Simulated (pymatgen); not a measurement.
# Indexing a cubic powder pattern

A cubic substance gives the powder pattern below with neutrons of 2.52 Å. The first seven lines stand at 2θ = 39.88°, 46.38°, 67.69°, 81.55°, 86.02°, 103.93° and 118.25°. What is the lattice, and how long is the edge of its cell?

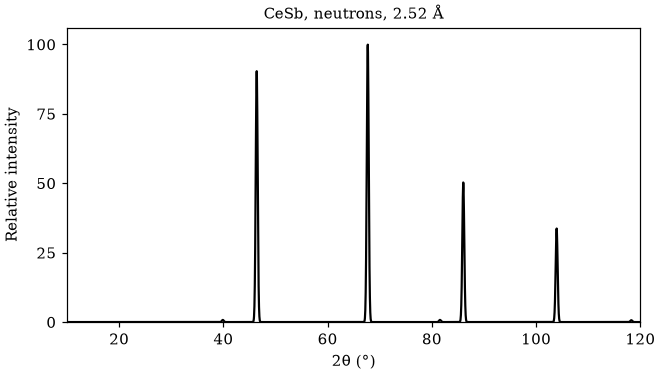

## Working

For a cubic cell sin² θ = λ²(h² + k² + l²)/(4a²), so the values of sin² θ stand to each other as sums of three squares. Divided by the first they become whole only when multiplied by 3:

```
2θ (°)   sin² θ  ratio to the first  × 3  hkl  a (Å)
 39.88  0.11631               1.000    3  111  6.399
 46.38  0.15506               1.333    4  200  6.399
 67.69  0.31019               2.667    8  220  6.399
 81.55  0.42653               3.667   11  311  6.399
 86.02  0.46530               4.001   12  222  6.399
103.93  0.62037               5.334   16  400  6.399
118.25  0.73666               6.334   19  331  6.399
```

The sums 3, 4, 8, 11, 12, 16, 19 belong to indices that are all even or all odd ((111), (200), (220), (311), (222), (400), (331)), which marks a face-centred lattice. Each line then gives a = λ√(h² + k² + l²)/(2 sin θ); the mean is 6.399 Å. The lines were computed for CeSb (space group Fm3̄m) with a = 6.399 Å. Lines under 0.5 % of the strongest are left out.

Cost of the run (pymatgen, neutron powder pattern, CeSb): 1.5 s of wall time on 1 thread of Arm Neoverse V1, shared host.
